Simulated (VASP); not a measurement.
# LiNbO₃ and LiTaO₃: how the bands change down the column

LiNbO₃ and LiTaO₃ in one structure type (R3c), both from a PBE calculation with spin–orbit coupling by VASP. They differ in one element alone, Nb and Ta, which stand in one column of the periodic table. Each panel has its zero at its own valence-band top.

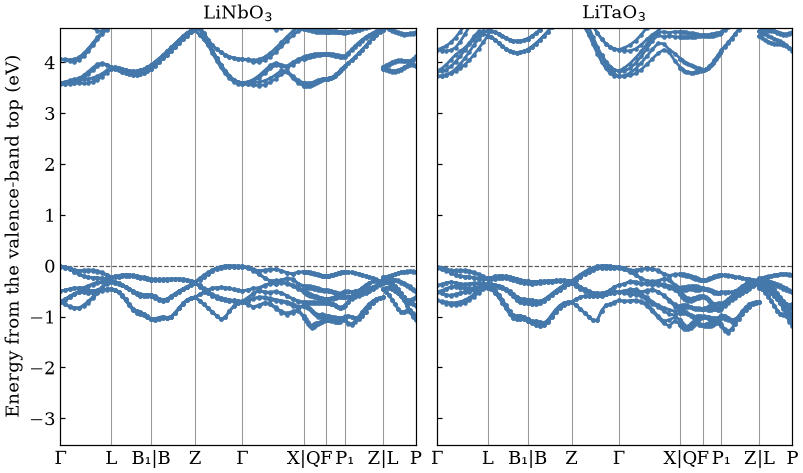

| compound | a (Å) | gap on the path (eV) | kind | valence top | conduction bottom |
| --- | --- | --- | --- | --- | --- |
| LiNbO₃ | 5.15 | 3.53 | indirect | between Γ and Z (about 27 % of the way from Γ) | between Q and F (about 9 % of the way from Q) |
| LiTaO₃ | 5.15 | 3.72 | indirect | between Γ and Z (about 27 % of the way from Γ) | Γ |

From LiNbO₃ to LiTaO₃ the gap rises, from 3.53 to 3.72 eV. Both gaps are indirect on this path. Spin–orbit coupling is included.

Run times and hardware (VASP, SCF and bands, PBE, spin-orbit, 10 atoms, k-mesh 4×4×4, cutoff 650 eV), all on 8 MPI ranks of Intel Xeon 6975P-C (Granite Rapids), shared host:

| formula | wall time |
| --- | --- |
| LiNbO3 | 6.2 min |
| LiTaO3 | 5 min |
